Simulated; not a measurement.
# How the atoms sit in RuP₄

RuP₄ (space group P2₁/c, No. 14); a = 4.662 Å, b = 4.658 Å, c = 7.085 Å and β = 99.4°. The picture shows the structure after relaxing cell and atoms with PBEsol.

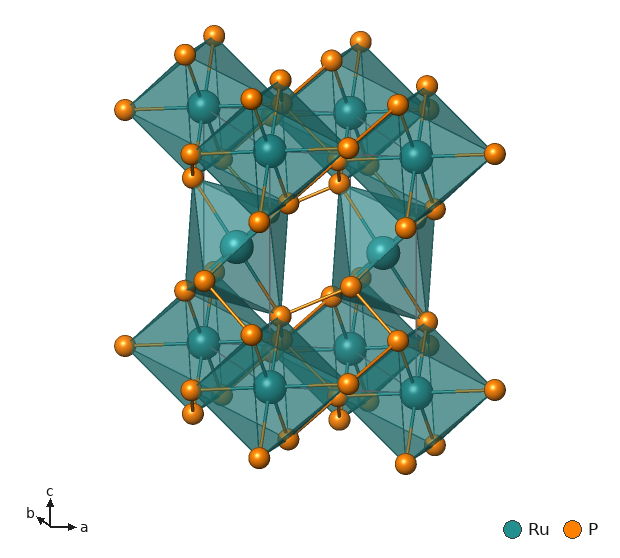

The Ru atoms sit inside the shaded polyhedra. The frame is the conventional cell. Atoms beyond the cell are drawn where they complete the neighbours of those inside.

Around each Ru lie six P, at the corners of a distorted octahedron, 2.35–2.40 Å away. The RuP₆ octahedra share corners with one another. The bonds link all atoms into one three-dimensional net.

With 2 formula units in a cell of 151.8 Å³ the density is 4.92 g/cm³. The structure is taken as given: this run doesn't tell whether it is the form that the compound takes at room conditions.

Measured cost: 44 s on 2 threads of Arm Neoverse V2, shared host (cell relaxation, PBEsol, P4Ru, 10 atoms, k-mesh 6×6×4, cutoff 420 eV).
